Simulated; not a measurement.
**In2O3: the cell at several levels of theory**

Cell and atoms of In2O3, database structure are relaxed in turn with PBE, r2SCAN and PBEsol.

The runs shown are made with an electronic-structure code. PAW datasets, plane waves, zero pressure. Calculated at 0 K for a non-magnetic cell.

## 1. The cell

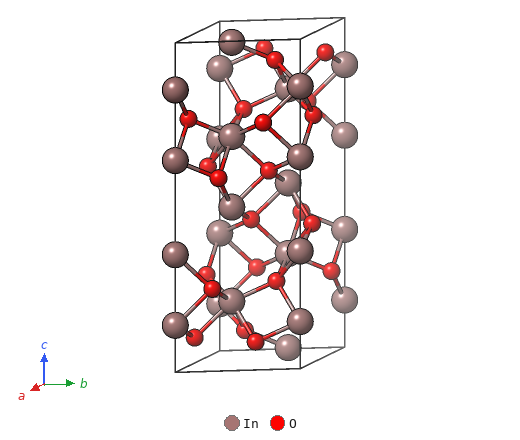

The structure, slightly off an axis: indium brown, oxygen red. The conventional cell is drawn.

The structure in full:

```
In O
1.0
     2.75810    1.59239    4.86369
    -2.75810    1.59239    4.86369
     0.00000   -3.18478    4.86369
In O
4 6
Cartesian
  0.0000 0.0000 9.3804
  0.0000 0.0000 12.5062
  0.0000 0.0000 5.2107
  0.0000 0.0000 2.0848
  -1.9403 -0.1760 6.0796
  0.8178 1.7684 6.0796
  1.1226 -1.5924 6.0796
  1.9403 0.1760 8.5115
  -1.1226 1.5924 8.5115
  -0.8178 -1.7684 8.5115
```

## 2. Relaxing with PBE

Contents of input.yaml:

```yaml
crystal:
  lattice:
    - [2.7581043173, 1.59239227, 4.8636867567]
    - [-2.7581043173, 1.59239227, 4.8636867567]
    - [0.0, -3.18478454, 4.8636867567]
  atoms:
    - { symbol: In, position: [0.642884, 0.642884, 0.642884] }
    - { symbol: In, position: [0.857116, 0.857116, 0.857116] }
    - { symbol: In, position: [0.357116, 0.357116, 0.357116] }
    - { symbol: In, position: [0.142884, 0.142884, 0.142884] }
    - { symbol: O, position: [0.0464953, 0.75, 0.4535047] }
    - { symbol: O, position: [0.75, 0.4535047, 0.0464953] }
    - { symbol: O, position: [0.4535047, 0.0464953, 0.75] }
    - { symbol: O, position: [0.9535047, 0.25, 0.5464953] }
    - { symbol: O, position: [0.5464953, 0.9535047, 0.25] }
    - { symbol: O, position: [0.25, 0.5464953, 0.9535047] }
kpoints:
  mp_grid: { grid: [6, 6, 6] }
hamiltonian:
  xc: pbe
scf:
  occupations: { method: fermi_dirac, width: 0.02 }
relax:
  f_tol: 0.005
  cell: {}
```

Launch:

```bash
$ dft run input.yaml --threads 4 --pin off --max-ram 6451MiB --backend cpu --events-out ev --progress --plain --runs-dir out
```

Log:

```text
Warning: RAYON_NUM_THREADS=4 ignored (pool sized by the plan → 4); use --threads N
Engine: dft, x86_64-unknown-linux-gnu
Pseudopotentials: kind: paw
Pseudopotential: In, paw, valence charge 13, recommended cutoff 420 eV (normal), In.paw
Pseudopotential: O, paw, valence charge 6, recommended cutoff 420 eV (normal), O.paw
Functional definition: PBE
  parameter kappa = 0.804
  parameter beta = 0.06672455060314922
  exchange = pbe_x(kappa = kappa, mu = beta*pi^2/3)
  correlation = pbe_c(beta = beta)
Crystal: 10 atoms, lattice volume = 128.167 Å³
Basis set: ecut = 420 eV, 2519 PW (Γ), exchange–correlation on 80×80×80 points (8 copies of the dense FFT grid, shifted against one another)
Bands: 54, of which v1, the nominal top of the filled ones, is band 44 counted from 1 (43 counted from 0)
Symmetry: 12 space group operations
Space group: R-3c (ITA 167), of the structure as read, at distance tolerance 5.0e-5 Å
k-points: 32 of 216
Non-local potential: In, projectors of the file, l = 0: 2, l = 1: 2, l = 2: 2, l = 3: 2
Non-local potential: O, projectors of the file, l = 0: 2, l = 1: 2, l = 2: 1
PAW form: soft (Blöchl's): semilocal exchange-correlation on the pseudo side does not see the compensation charge
PAW one-centre angular grid: In, 590 points (default); XC on 64 Gauss nodes
PAW one-centre angular grid: O, 110 points (default); XC on 64 Gauss nodes
Initial density: superposition of atomic densities (neutral atoms: chi_scale 0, normalization atom), corrected by the library's trained network
Initial wavefunctions: pseudopotential atomic-orbital guess
Functional: x = pbe(κ = 0.804, μ = 0.2195149727645171), c = pbe(β = 0.06672455060314922)
SCF iter   1: F=—  HF=-25796.386569 eV  |F-HF|=—  |Δ(HF+E_count)|=         —  Δρ=9.93e-4  dr2=5.11e-4  ethr=1.77e-3  ⟨swp⟩=6.3  Hψ=6991  notcnv=0  defer=5
preconditioner: auto → Resta (q_TF=auto, 2.563 Å⁻¹)  ε∞=4.6  [insulator: Δε(μ)=1.184 eV  Ē_g=16.263 eV  σ=0.020 eV  W_gap=1.00  n_scr=32 (ndim 8)  ℏωp=30.8 eV  f_vac=0.023  D(μ)=0.00/eV (n_scr^D=0)  ε∞_Penn≈4.6]
SCF iter   2: F=—  HF=-25796.387176 eV  |F-HF|=—  |Δ(HF+E_count)|=   6.07e-4  Δρ=5.22e-4  dr2=9.54e-5  ethr=5.81e-7  ⟨swp⟩=2.4  Hψ=3544  notcnv=0  defer=110
SCF iter   3: F=—  HF=-25796.387516 eV  |F-HF|=—  |Δ(HF+E_count)|=   3.40e-4  Δρ=2.30e-4  dr2=2.74e-5  ethr=1.08e-7  ⟨swp⟩=2.0  Hψ=2154  notcnv=0  defer=110
SCF iter   4: F=—  HF=-25796.387591 eV  |F-HF|=—  |Δ(HF+E_count)|=   7.57e-5  Δρ=3.14e-5  dr2=1.50e-6  ethr=3.11e-8  ⟨swp⟩=2.2  Hψ=2986  notcnv=0  defer=110
SCF iter   5: F=—  HF=-25796.387592 eV  |F-HF|=—  |Δ(HF+E_count)|=   1.10e-6  Δρ=9.12e-6  dr2=1.11e-7  ethr=1.70e-9  ⟨swp⟩=3.0  Hψ=3375  notcnv=0  defer=110
SCF iter   6: F=-25796.387592 eV  HF=-25796.387592 eV  |F-HF|=1.45e-8  |Δ(HF+E_count)|=   1.01e-7  Δρ=3.07e-6  dr2=1.14e-8  ethr=1.14e-10  ⟨swp⟩=4.0  Hψ=5812  notcnv=0
SCF 1 converged in 6 iterations: F = -25796.387592 eV  dr2 = 1.14e-8
relax step   1: F+E_penalty+E_count = -25796.38759246 eV  Δ(F+E_penalty+E_count) = +0.000e0 eV  max|allowed force component| = 8.329e-2 eV/Å  Δτ_max = 0.0000 Å  P = +5.447 GPa  Ω = 128.167 Å³  (6 SCF iters, dr2 threshold 1.00e-7 eV, accepted)
Crystal: 10 atoms, lattice volume = 132.637 Å³
Basis set: ecut = 420 eV, 2615 PW (Γ), exchange–correlation on 80×80×80 points (8 copies of the dense FFT grid, shifted against one another)
Initial density: handed on by an earlier stage of this run
Initial wavefunctions: those handed on with the density
iter 1 solved again at ethr=3.54e-5 eV; its pass at ethr=3.10e-3 eV (dr2=3.11e-2 eV) is discarded
SCF iter   1: F=—  HF=-25796.443544 eV  |F-HF|=—  |Δ(HF+E_count)|=         —  Δρ=4.95e-3  dr2=2.89e-2  ethr=3.54e-5  ⟨swp⟩=3.1  Hψ=7570  notcnv=0
preconditioner: auto → Resta (q_TF=auto, 2.548 Å⁻¹)  ε∞=4.6  [insulator: Δε(μ)=0.925 eV  Ē_g=15.978 eV  σ=0.020 eV  W_gap=1.00  n_scr=32 (ndim 8)  ℏωp=30.2 eV  f_vac=0.028  D(μ)=0.00/eV (n_scr^D=0)  ε∞_Penn≈4.6]
SCF iter   2: F=—  HF=-25796.435887 eV  |F-HF|=—  |Δ(HF+E_count)|=   7.66e-3  Δρ=1.41e-3  dr2=2.60e-3  ethr=3.29e-5  ⟨swp⟩=2.2  Hψ=2804  notcnv=0
SCF iter   3: F=—  HF=-25796.435578 eV  |F-HF|=—  |Δ(HF+E_count)|=   3.09e-4  Δρ=6.90e-4  dr2=8.28e-4  ethr=2.96e-6  ⟨swp⟩=2.0  Hψ=2942  notcnv=0
SCF iter   4: F=—  HF=-25796.435655 eV  |F-HF|=—  |Δ(HF+E_count)|=   7.68e-5  Δρ=2.02e-4  dr2=6.89e-5  ethr=9.41e-7  ⟨swp⟩=2.4  Hψ=3159  notcnv=0
SCF iter   5: F=—  HF=-25796.435698 eV  |F-HF|=—  |Δ(HF+E_count)|=   4.34e-5  Δρ=4.71e-5  dr2=2.88e-6  ethr=7.83e-8  ⟨swp⟩=2.6  Hψ=3073  notcnv=0
SCF iter   6: F=-25796.435703 eV  HF=-25796.435703 eV  |F-HF|=1.42e-7  |Δ(HF+E_count)|=   4.92e-6  Δρ=7.60e-6  dr2=9.52e-8  ethr=1.14e-9  ⟨swp⟩=4.1  Hψ=5533  notcnv=0
SCF 2 converged in 6 iterations: F = -25796.435703 eV  dr2 = 9.52e-8
relax step   2: F+E_penalty+E_count = -25796.43570308 eV  Δ(F+E_penalty+E_count) = -4.811e-2 eV  max|allowed force component| = 1.705e-2 eV/Å  Δτ_max = 0.0016 Å  P = -0.466 GPa  Ω = 132.637 Å³  energy of the carried Pulay correction = -1.876e-2 eV  (6 SCF iters, dr2 threshold 1.00e-6 eV, accepted)
Crystal: 10 atoms, lattice volume = 132.240 Å³
iter 1 solved again at ethr=2.21e-7 eV; its pass at ethr=3.10e-3 eV (dr2=1.95e-4 eV) is discarded
SCF iter   1: F=—  HF=-25796.438065 eV  |F-HF|=—  |Δ(HF+E_count)|=         —  Δρ=4.62e-4  dr2=2.07e-4  ethr=2.21e-7  ⟨swp⟩=3.1  Hψ=7078  notcnv=0
preconditioner: auto → Resta (q_TF=auto, 2.549 Å⁻¹)  ε∞=4.6  [insulator: Δε(μ)=0.975 eV  Ē_g=16.025 eV  σ=0.020 eV  W_gap=1.00  n_scr=32 (ndim 8)  ℏωp=30.3 eV  f_vac=0.024  D(μ)=0.00/eV (n_scr^D=0)  ε∞_Penn≈4.6]
SCF iter   2: F=—  HF=-25796.438025 eV  |F-HF|=—  |Δ(HF+E_count)|=   3.95e-5  Δρ=1.80e-4  dr2=3.12e-5  ethr=2.21e-7  ⟨swp⟩=3.0  Hψ=3136  notcnv=0
SCF iter   3: F=—  HF=-25796.438021 eV  |F-HF|=—  |Δ(HF+E_count)|=   4.57e-6  Δρ=7.31e-5  dr2=8.11e-6  ethr=3.54e-8  ⟨swp⟩=2.1  Hψ=2347  notcnv=0
SCF iter   4: F=—  HF=-25796.438021 eV  |F-HF|=—  |Δ(HF+E_count)|=   3.46e-9  Δρ=2.16e-5  dr2=9.56e-7  ethr=9.21e-9  ⟨swp⟩=2.8  Hψ=3234  notcnv=0
SCF iter   5: F=-25796.438021 eV  HF=-25796.438021 eV  |F-HF|=5.74e-8  |Δ(HF+E_count)|=   3.77e-7  Δρ=5.57e-6  dr2=4.40e-8  ethr=9.20e-10  ⟨swp⟩=4.0  Hψ=5242  notcnv=0
SCF 3 converged in 5 iterations: F = -25796.438021 eV  dr2 = 4.40e-8
relax step   3: F+E_penalty+E_count = -25796.43802125 eV  Δ(F+E_penalty+E_count) = -2.318e-3 eV  max|allowed force component| = 6.594e-3 eV/Å  Δτ_max = 0.0013 Å  P = -0.023 GPa  Ω = 132.240 Å³  energy of the carried Pulay correction = -1.712e-2 eV  (5 SCF iters, dr2 threshold 8.10e-7 eV, accepted)
Crystal: 10 atoms, lattice volume = 132.224 Å³
iter 1 solved again at ethr=8.80e-9 eV; its pass at ethr=3.10e-3 eV (dr2=7.74e-6 eV) is discarded
SCF iter   1: F=—  HF=-25796.438089 eV  |F-HF|=—  |Δ(HF+E_count)|=         —  Δρ=9.68e-5  dr2=7.59e-6  ethr=8.80e-9  ⟨swp⟩=3.1  Hψ=7677  notcnv=0
SCF iter   2: F=—  HF=-25796.438103 eV  |F-HF|=—  |Δ(HF+E_count)|=   1.42e-5  Δρ=4.22e-5  dr2=1.33e-6  ethr=8.63e-9  ⟨swp⟩=2.7  Hψ=3082  notcnv=0
SCF iter   3: F=—  HF=-25796.438103 eV  |F-HF|=—  |Δ(HF+E_count)|=   7.64e-8  Δρ=1.35e-5  dr2=2.09e-7  ethr=1.51e-9  ⟨swp⟩=2.2  Hψ=2876  notcnv=0
SCF iter   4: F=—  HF=-25796.438103 eV  |F-HF|=—  |Δ(HF+E_count)|=   2.12e-8  Δρ=5.07e-6  dr2=3.36e-8  ethr=2.37e-10  ⟨swp⟩=2.0  Hψ=2257  notcnv=0
SCF iter   5: F=-25796.438103 eV  HF=-25796.438103 eV  |F-HF|=9.60e-10  |Δ(HF+E_count)|=   1.11e-8  Δρ=1.05e-6  dr2=1.25e-9  ethr=3.09e-12  ⟨swp⟩=3.1  Hψ=6820  notcnv=0
SCF 4 converged in 5 iterations: F = -25796.438103 eV  dr2 = 1.25e-9
relax step   4: F+E_penalty+E_count = -25796.43810297 eV  Δ(F+E_penalty+E_count) = -8.172e-5 eV  max|allowed force component| = 5.425e-3 eV/Å  Δτ_max = 0.0004 Å  P = +0.011 GPa  Ω = 132.224 Å³  energy of the carried Pulay correction = -1.705e-2 eV  (5 SCF iters, dr2 threshold 2.72e-9 eV, accepted)
Crystal: 10 atoms, lattice volume = 132.236 Å³
iter 1 solved again at ethr=2.21e-8 eV; its pass at ethr=3.10e-3 eV (dr2=1.94e-5 eV) is discarded
SCF iter   1: F=—  HF=-25796.438048 eV  |F-HF|=—  |Δ(HF+E_count)|=         —  Δρ=1.45e-4  dr2=1.98e-5  ethr=2.21e-8  ⟨swp⟩=2.9  Hψ=6778  notcnv=0
SCF iter   2: F=—  HF=-25796.438063 eV  |F-HF|=—  |Δ(HF+E_count)|=   1.50e-5  Δρ=5.21e-5  dr2=2.23e-6  ethr=2.21e-8  ⟨swp⟩=2.0  Hψ=2368  notcnv=0
SCF iter   3: F=—  HF=-25796.438057 eV  |F-HF|=—  |Δ(HF+E_count)|=   6.34e-6  Δρ=6.71e-6  dr2=3.48e-8  ethr=2.53e-9  ⟨swp⟩=2.0  Hψ=2445  notcnv=0
SCF iter   4: F=—  HF=-25796.438057 eV  |F-HF|=—  |Δ(HF+E_count)|=   4.96e-8  Δρ=1.99e-6  dr2=8.71e-9  ethr=2.09e-12  ⟨swp⟩=5.0  Hψ=6531  notcnv=0
SCF iter   5: F=—  HF=-25796.438057 eV  |F-HF|=—  |Δ(HF+E_count)|=  7.06e-10  Δρ=1.67e-6  dr2=3.32e-9  ethr=9.90e-12  ⟨swp⟩=2.0  Hψ=2912  notcnv=0
SCF iter   6: F=-25796.438057 eV  HF=-25796.438057 eV  |F-HF|=9.09e-11  |Δ(HF+E_count)|=  4.40e-10  Δρ=4.03e-7  dr2=2.07e-10  ethr=2.09e-12  ⟨swp⟩=4.0  Hψ=5248  notcnv=0
SCF 5 converged in 6 iterations: F = -25796.438057 eV  dr2 = 2.07e-10
relax step   5: F+E_penalty+E_count = -25796.43805696 eV  Δ(F+E_penalty+E_count) = +4.602e-5 eV  max|allowed force component| = 3.802e-3 eV/Å  Δτ_max = 0.0008 Å  P = +0.001 GPa  Ω = 132.236 Å³  energy of the carried Pulay correction = -1.710e-2 eV  (6 SCF iters, dr2 threshold 1.84e-9 eV, accepted)
Initial wavefunctions: pseudopotential atomic-orbital guess (no wavefunctions were taken with the density)
iter 1 solved again at ethr=2.35e-8 eV; its pass at ethr=3.10e-3 eV (dr2=2.07e-5 eV) is discarded
SCF iter   1: F=—  HF=-25796.457409 eV  |F-HF|=—  |Δ(HF+E_count)|=         —  Δρ=3.18e-4  dr2=1.80e-5  ethr=2.35e-8  ⟨swp⟩=3.8  Hψ=11955  notcnv=0
preconditioner: auto → Resta (q_TF=auto, 2.549 Å⁻¹)  ε∞=4.6  [insulator: Δε(μ)=0.976 eV  Ē_g=16.025 eV  σ=0.020 eV  W_gap=1.00  n_scr=32 (ndim 8)  ℏωp=30.3 eV  f_vac=0.024  D(μ)=0.00/eV (n_scr^D=0)  ε∞_Penn≈4.6]
SCF iter   2: F=—  HF=-25796.457663 eV  |F-HF|=—  |Δ(HF+E_count)|=   2.54e-4  Δρ=1.53e-4  dr2=5.05e-6  ethr=2.05e-8  ⟨swp⟩=2.0  Hψ=3128  notcnv=0
SCF iter   3: F=—  HF=-25796.457730 eV  |F-HF|=—  |Δ(HF+E_count)|=   6.68e-5  Δρ=6.28e-5  dr2=5.84e-7  ethr=5.74e-9  ⟨swp⟩=2.5  Hψ=2798  notcnv=0
SCF iter   4: F=—  HF=-25796.457742 eV  |F-HF|=—  |Δ(HF+E_count)|=   1.22e-5  Δρ=2.16e-6  dr2=2.47e-9  ethr=6.63e-10  ⟨swp⟩=2.0  Hψ=3136  notcnv=0
SCF iter   5: F=—  HF=-25796.457742 eV  |F-HF|=—  |Δ(HF+E_count)|=   7.77e-9  Δρ=4.61e-7  dr2=1.48e-10  ethr=2.80e-12  ⟨swp⟩=2.0  Hψ=2280  notcnv=0
SCF iter   6: F=-25796.457742 eV  HF=-25796.457742 eV  |F-HF|=1.09e-11  |Δ(HF+E_count)|=  1.93e-10  Δρ=6.93e-8  dr2=5.51e-12  ethr=1.00e-12  ⟨swp⟩=4.0  Hψ=5249  notcnv=0
SCF 6 converged in 6 iterations: F = -25796.457742 eV  dr2 = 5.51e-12
relax step   6: F+E_penalty+E_count = -25796.45774229 eV  Δ(F+E_penalty+E_count) = -1.969e-2 eV  max|allowed force component| = 2.456e-3 eV/Å  Δτ_max = 0.0000 Å  P = +0.209 GPa  Ω = 132.236 Å³  stress off target by 2.44e-1 GPa  SCF on the basis re-selected at this cell (its energy is not comparable with the rows above)  (6 SCF iters)
basis re-selected at this cell: Δ(F+E_penalty+E_count) = -1.969e-2 eV, ΔP = +0.208 GPa vs the last step (what re-selecting the basis moved, of the pressure what is left beyond the Pulay correction that the steps carried, after the strain that the cell walked since its last selection, with what the two solves' SCF thresholds leave and, on support functions, any second-order correction that the steps lacked; it is no measure of the basis error at this ecutwfc). This SCF's stress stands 2.44e-1 GPa from its target on what of the cell is left free (relax.cell.stress_tol is 5.00e-2 GPa) and its largest allowed force component is 2.46e-3 eV/Å (relax.f_tol is 5.00e-3 eV/Å): not within both, so this SCF does not close the relaxation
Crystal: 10 atoms, lattice volume = 132.415 Å³
iter 1 solved again at ethr=4.42e-8 eV; its pass at ethr=3.10e-3 eV (dr2=3.89e-5 eV) is discarded
SCF iter   1: F=—  HF=-25796.457124 eV  |F-HF|=—  |Δ(HF+E_count)|=         —  Δρ=1.93e-4  dr2=3.97e-5  ethr=4.42e-8  ⟨swp⟩=2.2  Hψ=6791  notcnv=0
preconditioner: auto → Resta (q_TF=auto, 2.549 Å⁻¹)  ε∞=4.6  [insulator: Δε(μ)=0.967 eV  Ē_g=16.015 eV  σ=0.020 eV  W_gap=1.00  n_scr=32 (ndim 8)  ℏωp=30.3 eV  f_vac=0.025  D(μ)=0.00/eV (n_scr^D=0)  ε∞_Penn≈4.6]
SCF iter   2: F=—  HF=-25796.457130 eV  |F-HF|=—  |Δ(HF+E_count)|=   5.72e-6  Δρ=6.66e-5  dr2=4.93e-6  ethr=4.42e-8  ⟨swp⟩=2.9  Hψ=3132  notcnv=0
SCF iter   3: F=—  HF=-25796.457130 eV  |F-HF|=—  |Δ(HF+E_count)|=   6.30e-7  Δρ=2.97e-5  dr2=1.44e-6  ethr=5.60e-9  ⟨swp⟩=2.3  Hψ=2760  notcnv=0
SCF iter   4: F=—  HF=-25796.457130 eV  |F-HF|=—  |Δ(HF+E_count)|=   8.07e-8  Δρ=9.14e-6  dr2=1.63e-7  ethr=1.64e-9  ⟨swp⟩=2.8  Hψ=3218  notcnv=0
SCF iter   5: F=-25796.457130 eV  HF=-25796.457130 eV  |F-HF|=9.76e-9  |Δ(HF+E_count)|=   8.44e-8  Δρ=2.24e-6  dr2=6.93e-9  ethr=1.70e-10  ⟨swp⟩=4.0  Hψ=5242  notcnv=0
SCF 7 converged in 5 iterations: F = -25796.457130 eV  dr2 = 6.93e-9
relax step   7: F+E_penalty+E_count = -25796.45712976 eV  Δ(F+E_penalty+E_count) = +6.125e-4 eV  max|allowed force component| = 1.167e-3 eV/Å  Δτ_max = 0.0004 Å  P = +0.010 GPa  Ω = 132.415 Å³  energy of the carried Pulay correction = -7.406e-4 eV  (5 SCF iters, dr2 threshold 1.49e-7 eV, accepted)
iter 1 solved again at ethr=4.40e-9 eV; its pass at ethr=3.10e-3 eV (dr2=3.87e-6 eV) is discarded
SCF iter   1: F=—  HF=-25796.457733 eV  |F-HF|=—  |Δ(HF+E_count)|=         —  Δρ=1.04e-5  dr2=2.52e-8  ethr=4.40e-9  ⟨swp⟩=4.0  Hψ=13139  notcnv=0
preconditioner: auto → Resta (q_TF=auto, 2.549 Å⁻¹)  ε∞=4.6  [insulator: Δε(μ)=0.968 eV  Ē_g=16.016 eV  σ=0.020 eV  W_gap=1.00  n_scr=32 (ndim 8)  ℏωp=30.3 eV  f_vac=0.025  D(μ)=0.00/eV (n_scr^D=0)  ε∞_Penn≈4.6]
SCF iter   2: F=—  HF=-25796.457749 eV  |F-HF|=—  |Δ(HF+E_count)|=   1.64e-5  Δρ=5.23e-6  dr2=9.38e-9  ethr=2.86e-11  ⟨swp⟩=2.0  Hψ=3110  notcnv=0
SCF iter   3: F=—  HF=-25796.457749 eV  |F-HF|=—  |Δ(HF+E_count)|=   1.61e-8  Δρ=1.75e-6  dr2=1.83e-9  ethr=1.07e-11  ⟨swp⟩=2.0  Hψ=2299  notcnv=0
SCF iter   4: F=—  HF=-25796.457749 eV  |F-HF|=—  |Δ(HF+E_count)|=   1.92e-9  Δρ=3.59e-7  dr2=2.49e-10  ethr=2.08e-12  ⟨swp⟩=2.0  Hψ=3110  notcnv=0
SCF iter   5: F=-25796.457749 eV  HF=-25796.457749 eV  |F-HF|=1.46e-11  |Δ(HF+E_count)|=  3.35e-10  Δρ=5.30e-8  dr2=3.87e-12  ethr=1.00e-12  ⟨swp⟩=4.0  Hψ=5358  notcnv=0
SCF 8 converged in 5 iterations: F = -25796.457749 eV  dr2 = 3.87e-12
relax step   8: F+E_penalty+E_count = -25796.45774920 eV  Δ(F+E_penalty+E_count) = -6.194e-4 eV  max|allowed force component| = 1.185e-3 eV/Å  Δτ_max = 0.0000 Å  P = +0.014 GPa  Ω = 132.415 Å³  stress off target by 1.60e-2 GPa  SCF on the basis re-selected at this cell (its energy is not comparable with the rows above)  (5 SCF iters)
basis re-selected at this cell: Δ(F+E_penalty+E_count) = -6.194e-4 eV, ΔP = +0.004 GPa vs the last step (what re-selecting the basis moved, of the pressure what is left beyond the Pulay correction that the steps carried, after the strain that the cell walked since its last selection, with what the two solves' SCF thresholds leave and, on support functions, any second-order correction that the steps lacked; it is no measure of the basis error at this ecutwfc). This SCF's stress stands 1.60e-2 GPa from its target on what of the cell is left free (relax.cell.stress_tol is 5.00e-2 GPa) and its largest allowed force component is 1.19e-3 eV/Å (relax.f_tol is 5.00e-3 eV/Å): within both
SCF converged after 5 iterations
Free energy (F): -25796.457749 eV
Harris-Foulkes:  -25796.457749 eV  (|F-HF|=1.46e-11)
Internal energy: -25796.457749 eV  (E = F + TS)
E sigma→0 (E₀):  -25796.457749 eV
Fermi energy:    8.785745 eV
--- Per-component energies (eV) ---
  E_band       = -19.853975
  E_kinetic    = 2026.683255
  E_local      = -6027.520282  (includes V_loc(G=0)·N_el)
  E_nonlocal   = 1773.045422
  E_hartree    = 2312.030568
  E_xc         = -1296.109635
  E_vxc        = -953.624417  (∫ρ·V_xc dr)
  E_paw        = -17591.206118  (= ΣΔE_a)
  E_vpaw       = -1462.513666  (= ΣTr[D̂ρ^β])
  E_aug_tail   = 0.014528  (compensation charges beyond the density's cutoff)
  E_ewald      = -6993.395489
  E_smearing   = -0.000000  (= −TS)
  E_closure    = -0.000000  (closes the sum)
  Σ components = -25796.457749   (vs F -25796.457749, Δ=0.00e0)
--- Forces (eV/Å), atoms counted from 1 ---
  atom   1  In     0.00000000    -0.00000000     0.00025741
  atom   2  In     0.00000000     0.00000000    -0.00025741
  atom   3  In    -0.00000000    -0.00000000    -0.00025741
  atom   4  In    -0.00000000    -0.00000000     0.00025741
  atom   5  O     -0.00059270    -0.00102659    -0.00000000
  atom   6  O     -0.00059270     0.00102659    -0.00000000
  atom   7  O      0.00118540    -0.00000000     0.00000000
  atom   8  O      0.00059270     0.00102659     0.00000000
  atom   9  O     -0.00118540     0.00000000    -0.00000000
  atom  10  O      0.00059270    -0.00102659     0.00000000
  max |Σ_I F_I| component: 5.64e-18 eV/Å
--- Stress (GPa, compression-positive) ---
        0.012664      -0.000000      -0.000000
       -0.000000       0.012664       0.000000
       -0.000000       0.000000       0.016007
  P = ⅓ Tr σ = 0.0138 GPa (0.138 kbar)
--- Relaxed structure (6 steps of the walk, 6 accepted, 2 SCFs on fresh bases) ---
  F+E_penalty+E_count = -25796.45774920 eV   max|allowed force component| = 1.185e-3 eV/Å   (the final SCF, on the basis selected at the relaxed cell)
  cell:  # Å, volume = 132.4148 Å³
    - [2.787617377146929, 1.6094316430934583, 4.91903189443136]
    - [-2.787617377146929, 1.6094316430934583, 4.91903189443136]
    - [-2.0275744794848216e-34, -3.2188632861869166, 4.91903189443136]
  atoms:
    - { symbol: In, position: [0.6427971159818857, 0.6427971159818857, 0.6427971159818857] }
    - { symbol: In, position: [0.8572028840181147, 0.8572028840181147, 0.8572028840181147] }
    - { symbol: In, position: [0.3572028840181145, 0.3572028840181145, 0.3572028840181145] }
    - { symbol: In, position: [0.14279711598188558, 0.14279711598188558, 0.14279711598188558] }
    - { symbol: O, position: [0.04656720277465781, 0.75, 0.45343279722534235] }
    - { symbol: O, position: [0.7500000000000001, 0.45343279722534235, 0.04656720277465776] }
    - { symbol: O, position: [0.4534327972253423, 0.04656720277465776, 0.7500000000000002] }
    - { symbol: O, position: [0.9534327972253425, 0.25000000000000017, 0.5465672027746579] }
    - { symbol: O, position: [0.546567202774658, 0.9534327972253425, 0.25000000000000006] }
    - { symbol: O, position: [0.2500000000000001, 0.5465672027746579, 0.9534327972253425] }
```

Run time: 45 s. Hardware: 4 threads of Intel Xeon at 2.50GHz (Skylake/Cascade Lake), shared host; peak memory 0.63 GiB.

The steps:

```tsv
step	energy change (meV/atom)	largest force (eV/Å)	pressure (GPa)	volume (Å³/atom)
1	0.0	0.0833	5.45	12.817
2	-4.8	0.0170	-0.47	13.264
3	-5.0	0.0066	-0.02	13.224
4	-5.1	0.0054	0.01	13.222
5	-5.0	0.0038	0.00	13.224
6	-7.0	0.0025	0.21	13.224
7	-7.0	0.0012	0.01	13.241
8	-7.0	0.0012	0.01	13.241
```

Steps 6, 8 solve the same cell on a plane-wave basis chosen anew, so the energy can jump there without a move.

The table lists every geometry solved, with passes on a fresh basis, whose energies don't compare exactly with the rows above.

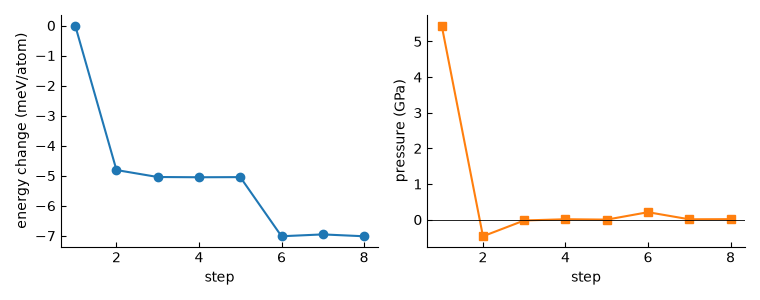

Energy and pressure along the relaxation.

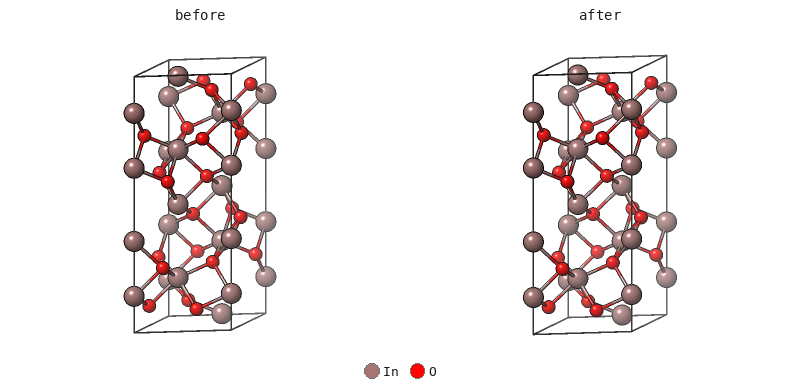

Before and after, at one scale.

```
                       before   after   change
                a (Å)   5.516   5.575  +1.07 %
                c (Å)  14.591  14.757  +1.14 %
     volume (Å³/atom)  12.817  13.241  +3.31 %
shortest distance (Å)   2.133   2.156  +1.05 %
          space group    R-3c    R-3c     same
```

(Part 1 of 3 ends here.)
